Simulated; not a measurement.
**C3H6Ge: a spread of methods and bases**

How do the results and run time of C3H6Ge respond when the settings are drawn wide?

Computed with an electronic-structure code, Gaussian basis. Level: the settings change from run to run.

### Step 1. The molecule

An earlier PBE0-D4 in a triple-zeta def2 set relaxation fixed the geometry.

SMILES `C#[C][GeH2][CH3]`, 10 atoms, charge 0, spin multiplicity 1.

Atoms are counted from 1 here; the program's logs count them from 0.

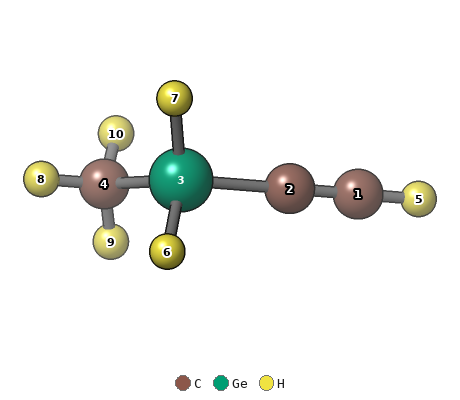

The structure; carbon brown, germanium teal, hydrogen yellow; atoms are numbered from 1 in the order of the file.

### Step 2. wB97M-V/def2-TZVP

Set apart from the defaults: multiplicity 3, restricted open-shell orbitals, density fitting with def2-universal-jkfit.

The input, in.yaml:

```yaml
crystal:
  periodic: [false, false, false]
  atoms:
    - {symbol: C, position_ang: [0.964439, 2.082333, -1.348445]}
    - {symbol: C, position_ang: [0.258915, 1.321866, -0.734123]}
    - {symbol: Ge, position_ang: [-0.831675, 0.098435, 0.238360]}
    - {symbol: C, position_ang: [0.213784, -1.490434, 0.655577]}
    - {symbol: H, position_ang: [1.585494, 2.757044, -1.891613]}
    - {symbol: H, position_ang: [-1.306591, 0.807967, 1.516550]}
    - {symbol: H, position_ang: [-2.046814, -0.244869, -0.638187]}
    - {symbol: H, position_ang: [-0.393929, -2.204806, 1.212316]}
    - {symbol: H, position_ang: [1.080631, -1.217777, 1.257820]}
    - {symbol: H, position_ang: [0.558946, -1.960960, -0.265253]}
basis:
  gaussian: {orbitals: def2-TZVP, fitting: {mean_field: def2-universal-jkfit}}
magnetization: {spin_polarized: false, initial_magnetization: 2}
hamiltonian: {xc: {name: wB97M-V}}
```

Started as:

```console
$ dft run in.yaml --threads 4 --pin off --events-out ev --progress --plain --max-ram 10444MiB
```

The log of the run, cut to the lines that bear on the results:

```text
Functional definition: wB97M-V
  name "wB97M-V"
  cite "Mardirossian & Head-Gordon, J. Chem. Phys. 144, 214110 (2016) doi:10.1063/1.4952647"
  cite "Becke, J. Chem. Phys. 107, 8554 (1997) doi:10.1063/1.475007"
  cite "Vydrov & Van Voorhis, J. Chem. Phys. 133, 244103 (2010) doi:10.1063/1.3521275"
  # Of w^i u^j: cxij and so on, Table III.
[...]
  gx(w, u) = 1 - cx + cx01*u + cx10*w
  gss(w, u) = css00 + css04*u^4 + css10*w + css20*w^2 + css43*w^4*u^3
  gos(w, u) = cos00 + cos10*w + (cos20 + cos21*u)*w^2 + (cos60 + cos61*u)*w^6
[...]
      + integral(e_c_pw_mod_opposite_spin*gos(b97_w_opposite, b97_u_opposite)) + vv10(b, c)
599 factors; integrals over basis functions are off by at most 6.0e-1 eV
599 factors; integrals over basis functions are off by at most 2.9e-6 eV
[...]
mean field -59715.94979808 eV, -2194.5206781549 hartree, gradient 5.1e-6 eV, S^2 2.000000; 5 other end points of the search recorded, 0 dependent functions left out
reference -59715.94984804 eV, -2194.5206799907 hartree; 29, 27 occupied and 148, 150 virtual orbitals, 599 factors
Total energy: -59715.94984804 eV, -2194.5206799907 hartree
```

It took 94 s on 4 threads of Arm Neoverse V1, shared host; peak memory 0.92 GiB.

### Step 3. BHLYP/ANO-RCC-VTZP

This run has charge -1, multiplicity 2, the search for lower states set to off.

in.yaml: that of step 2 with these lines changed.

```diff
@@ -14,4 +14,6 @@
 basis:
-  gaussian: {orbitals: def2-TZVP, fitting: {mean_field: def2-universal-jkfit}}
-magnetization: {spin_polarized: false, initial_magnetization: 2}
-hamiltonian: {xc: {name: wB97M-V}}
+  gaussian: {orbitals: ANO-RCC-VTZP}
+total_charge: -1
+magnetization: {spin_polarized: true, initial_magnetization: 1}
+hamiltonian: {xc: {name: BHLYP}}
+scf: {lower_state_search: off}
```

Launched as before.

The log of the run, cut to the lines that bear on the results:

```text
Functional definition: BHLYP
  name "BHLYP"
  cite "Becke, J. Chem. Phys. 98, 1372 (1993) doi:10.1063/1.464304"
  cite "Becke, Phys. Rev. A 38, 3098 (1988) doi:10.1103/PhysRevA.38.3098"
  cite "Lee, Yang & Parr, Phys. Rev. B 37, 785 (1988) doi:10.1103/PhysRevB.37.785"
[...]
1663 factors; their error is unknown
[...]
mean field -60317.44904896 eV, -2216.6253679137 hartree, gradient 6.7e-6 eV, S^2 0.750382; 0 other end points of the search recorded, 0 dependent functions left out
reference -60317.44920454 eV, -2216.6253736315 hartree; 29, 28 occupied and 188, 189 virtual orbitals, 1663 factors
Total energy: -60317.44920454 eV, -2216.6253736315 hartree
Relativity: scalar
Checks for a lower state left out: stability, starts, cluster_reference, orbital_swaps, neighbouring_geometries, increment
```

Run time: 9 s. Hardware: 4 threads of Arm Neoverse V1, shared host; peak memory 0.87 GiB.

⟨S²⟩ 0.750.

### Step 4. wPBEh/def2-SVP

Options: the search for lower states set to off.

in.yaml: that of step 3 with these lines changed.

```diff
@@ -14,6 +14,5 @@
 basis:
-  gaussian: {orbitals: ANO-RCC-VTZP}
-total_charge: -1
-magnetization: {spin_polarized: true, initial_magnetization: 1}
-hamiltonian: {xc: {name: BHLYP}}
+  gaussian: {orbitals: def2-SVP}
+hamiltonian: {xc: {name: wPBEh}}
 scf: {lower_state_search: off}
+output: {forces: true}
```

Same command.

The log of the run, cut to the lines that bear on the results:

```text
Functional definition: wPBEh
  name "wPBEh"
  cite "Heyd, Scuseria & Ernzerhof, J. Chem. Phys. 118, 8207 (2003) doi:10.1063/1.1564060"
  cite "Krukau, Vydrov, Izmaylov & Scuseria, J. Chem. Phys. 125, 224106 (2006) doi:10.1063/1.2404663"
  cite "Heyd & Scuseria, J. Chem. Phys. 120, 7274 (2004) doi:10.1063/1.1668634"
  cite "Ernzerhof & Perdew, J. Chem. Phys. 109, 3313 (1998) doi:10.1063/1.476928"
  cite "Perdew, Burke & Ernzerhof, Phys. Rev. Lett. 77, 3865 (1996) doi:10.1103/PhysRevLett.77.3865"
  parent pbe
[...]
1065 factors; integrals over basis functions are off by at most 1.3e-3 eV
87 factors; integrals over basis functions are off by at most 4.1e-7 eV
[...]
mean field -59704.66353240 eV, -2194.1059155414 hartree, gradient 5.1e-6 eV, S^2 0.000000; 0 other end points of the search recorded, 0 dependent functions left out
[...]
Atom 1 at     0.258915     1.321866    -0.734123 Å, force    -0.654294    -0.697082     0.565191 eV/Å
Atom 2 at    -0.831675     0.098435     0.238360 Å, force     0.017582     0.015161    -0.013285 eV/Å
Atom 3 at     0.213784    -1.490434     0.655577 Å, force    -0.173412     0.217725    -0.046787 eV/Å
Atom 4 at     1.585494     2.757044    -1.891613 Å, force     0.225826     0.244768    -0.197445 eV/Å
Atom 5 at    -1.306591     0.807967     1.516550 Å, force    -0.019580     0.005164     0.036256 eV/Å
Atom 6 at    -2.046814    -0.244869    -0.638187 Å, force    -0.035735    -0.017938    -0.011043 eV/Å
Atom 7 at    -0.393929    -2.204806     1.212316 Å, force    -0.165699    -0.205843     0.157256 eV/Å
Atom 8 at     1.080631    -1.217777     1.257820 Å, force     0.246341     0.075501     0.169197 eV/Å
Atom 9 at     0.558946    -1.960960    -0.265253 Å, force     0.099453    -0.133697    -0.259359 eV/Å
Dipole moment:     0.079621    -0.143009     0.042491 e Å
Checks for a lower state left out: stability, starts, cluster_reference, orbital_swaps, neighbouring_geometries, increment
```

Run time: 1.2 s. Hardware: 4 threads of Arm Neoverse V1, shared host.

Largest force 1.111 eV/Å, dipole 0.81 D.

### Step 5. B2GP-PLYP/cc-pVTZ-DK

This run has unrestricted orbitals.

in.yaml: that of step 4 with these lines changed.

```diff
@@ -14,5 +14,4 @@
 basis:
-  gaussian: {orbitals: def2-SVP}
-hamiltonian: {xc: {name: wPBEh}}
-scf: {lower_state_search: off}
-output: {forces: true}
+  gaussian: {orbitals: cc-pVTZ-DK}
+magnetization: {spin_polarized: true, initial_magnetization: 0}
+hamiltonian: {xc: {name: B2GP-PLYP}}
```

Launched as before.

The log of the run, cut to the lines that bear on the results:

```text
Functional definition: B2GP-PLYP
  name "B2GP-PLYP"
  cite "Karton, Tarnopolsky, Lamère, Schatz & Martin, J. Phys. Chem. A 112, 12868 (2008) doi:10.1021/jp801805p"
  cite "Becke, Phys. Rev. A 38, 3098 (1988) doi:10.1103/PhysRevA.38.3098"
  cite "Lee, Yang & Parr, Phys. Rev. B 37, 785 (1988) doi:10.1103/PhysRevB.37.785"
[...]
1252 factors; integrals over basis functions are off by at most 8.9e-4 eV
[...]
mean field -60294.48423742 eV, -2215.7814266559 hartree, gradient 4.8e-6 eV, S^2 0.000000; 0 other end points of the search recorded, 0 dependent functions left out
12 core orbitals not correlated: weight in the atoms' cores, before any rotation towards them, 1.000 or more for the frozen orbitals, at most 0.000 for the correlated occupied ones
reference -60294.48436342 eV, -2215.7814312864 hartree; 16, 16 occupied and 189, 189 virtual orbitals, 1252 factors
second order -21.92992344 eV of doubles, -0.00000000 eV of singles
Total energy: -60302.37913586 eV, -2216.0715588223 hartree
Relativity: scalar
```

Run time: 8 s. Hardware: 4 threads of Arm Neoverse V1, shared host; peak memory 0.7 GiB.

⟨S²⟩ 0.000.

### Step 6. r2SCAN50/6-31G*

in.yaml: that of step 5 with these lines changed.

```diff
@@ -14,4 +14,4 @@
 basis:
-  gaussian: {orbitals: cc-pVTZ-DK}
-magnetization: {spin_polarized: true, initial_magnetization: 0}
-hamiltonian: {xc: {name: B2GP-PLYP}}
+  gaussian: {orbitals: "6-31G*"}
+hamiltonian: {xc: {name: r2SCAN50}}
+output: {forces: true}
```

Same command.

The log of the run, cut to the lines that bear on the results:

```text
Functional definition: r2SCAN50
  name "r2SCAN50"
  cite "Bursch, Neugebauer, Ehlert & Grimme, J. Chem. Phys. 156, 134105 (2022) doi:10.1063/5.0086040"
  cite "Furness, Kaplan, Ning, Perdew & Sun, J. Phys. Chem. Lett. 11, 8208 (2020) doi:10.1021/acs.jpclett.0c02405"
  cite "Furness, Kaplan, Ning, Perdew & Sun, J. Phys. Chem. Lett. 11, 9248 (2020) doi:10.1021/acs.jpclett.0c03077"
  parent r2scan
[...]
932 factors; integrals over basis functions are off by at most 4.9e-4 eV
[...]
mean field -59713.38183764 eV, -2194.4263073494 hartree, gradient 3.2e-5 eV, S^2 0.000000; 0 other end points of the search recorded, 0 dependent functions left out
[...]
reference -59713.38184357 eV, -2194.4263075673 hartree; 28, 28 occupied and 64, 64 virtual orbitals, 932 factors
Total energy: -59713.38184357 eV, -2194.4263075673 hartree
Atom 0 at     0.964439     2.082333    -1.348445 Å, force    -0.197632    -0.208074     0.170346 eV/Å
Atom 1 at     0.258915     1.321866    -0.734123 Å, force     0.132029     0.140427    -0.114715 eV/Å
Atom 2 at    -0.831675     0.098435     0.238360 Å, force     0.163570     0.048527    -0.079739 eV/Å
Atom 3 at     0.213784    -1.490434     0.655577 Å, force    -0.044409     0.039632    -0.004071 eV/Å
Atom 4 at     1.585494     2.757044    -1.891613 Å, force    -0.125213    -0.134218     0.108435 eV/Å
Atom 5 at    -1.306591     0.807967     1.516550 Å, force     0.047535    -0.090676    -0.150231 eV/Å
Atom 6 at    -2.046814    -0.244869    -0.638187 Å, force     0.137859     0.037665     0.112431 eV/Å
Atom 7 at    -0.393929    -2.204806     1.212316 Å, force     0.128067     0.133781    -0.109099 eV/Å
Atom 8 at     1.080631    -1.217777     1.257820 Å, force    -0.173865    -0.059002    -0.121439 eV/Å
Atom 9 at     0.558946    -1.960960    -0.265253 Å, force    -0.067941     0.091938     0.188081 eV/Å
Dipole moment:     0.078416    -0.133860     0.038441 e Å
```

It took 2.6 s on 4 threads of Arm Neoverse V1, shared host.

Largest force 0.334 eV/Å, dipole 0.77 D.

### Step 7. LC-wPBE/def2-mTZVP

in.yaml: that of step 6 with these lines changed.

```diff
@@ -14,4 +14,4 @@
 basis:
-  gaussian: {orbitals: "6-31G*"}
-hamiltonian: {xc: {name: r2SCAN50}}
+  gaussian: {orbitals: def2-mTZVP}
+hamiltonian: {xc: {name: LC-wPBE}}
 output: {forces: true}
```

The command is unchanged.

The log of the run, cut to the lines that bear on the results:

```text
Functional definition: LC-wPBE
  name "LC-wPBE"
  cite "Vydrov & Scuseria, J. Chem. Phys. 125, 234109 (2006) doi:10.1063/1.2409292"
  cite "Heyd & Scuseria, J. Chem. Phys. 120, 7274 (2004) doi:10.1063/1.1668634"
  cite "Ernzerhof & Perdew, J. Chem. Phys. 109, 3313 (1998) doi:10.1063/1.476928"
  cite "Perdew, Burke & Ernzerhof, Phys. Rev. Lett. 77, 3865 (1996) doi:10.1103/PhysRevLett.77.3865"
  parent pbe
[...]
1159 factors; their error is unknown
380 factors; integrals over basis functions are off by at most 1.7e-5 eV
[...]
mean field -59716.33496649 eV, -2194.5348328328 hartree, gradient 7.3e-5 eV, S^2 0.000000; 0 other end points of the search recorded, 0 dependent functions left out
[...]
reference -59716.33496650 eV, -2194.5348328331 hartree; 28, 28 occupied and 83, 83 virtual orbitals, 1159 factors
Total energy: -59716.33496650 eV, -2194.5348328331 hartree
Atom 0 at     0.964439     2.082333    -1.348445 Å, force    -0.449156    -0.470121     0.384938 eV/Å
Atom 1 at     0.258915     1.321866    -0.734123 Å, force     0.416825     0.437728    -0.357899 eV/Å
Atom 2 at    -0.831675     0.098435     0.238360 Å, force    -0.068474    -0.126851     0.085697 eV/Å
Atom 3 at     0.213784    -1.490434     0.655577 Å, force    -0.174918     0.248104    -0.061125 eV/Å
Atom 4 at     1.585494     2.757044    -1.891613 Å, force     0.032056     0.033520    -0.027626 eV/Å
Atom 5 at    -1.306591     0.807967     1.516550 Å, force     0.049067    -0.083055    -0.152324 eV/Å
Atom 6 at    -2.046814    -0.244869    -0.638187 Å, force     0.138300     0.043735     0.107150 eV/Å
Atom 7 at    -0.393929    -2.204806     1.212316 Å, force     0.075409    -0.004460    -0.023611 eV/Å
Atom 8 at     1.080631    -1.217777     1.257820 Å, force    -0.026597    -0.063591    -0.027481 eV/Å
Atom 9 at     0.558946    -1.960960    -0.265253 Å, force     0.007486    -0.015011     0.072282 eV/Å
Dipole moment:     0.067165    -0.127797     0.039330 e Å
```

Wall time 1.4 s (4 threads of Arm Neoverse V1, shared host).

Largest force 0.756 eV/Å, dipole 0.72 D.

[end of part 1 of 2]
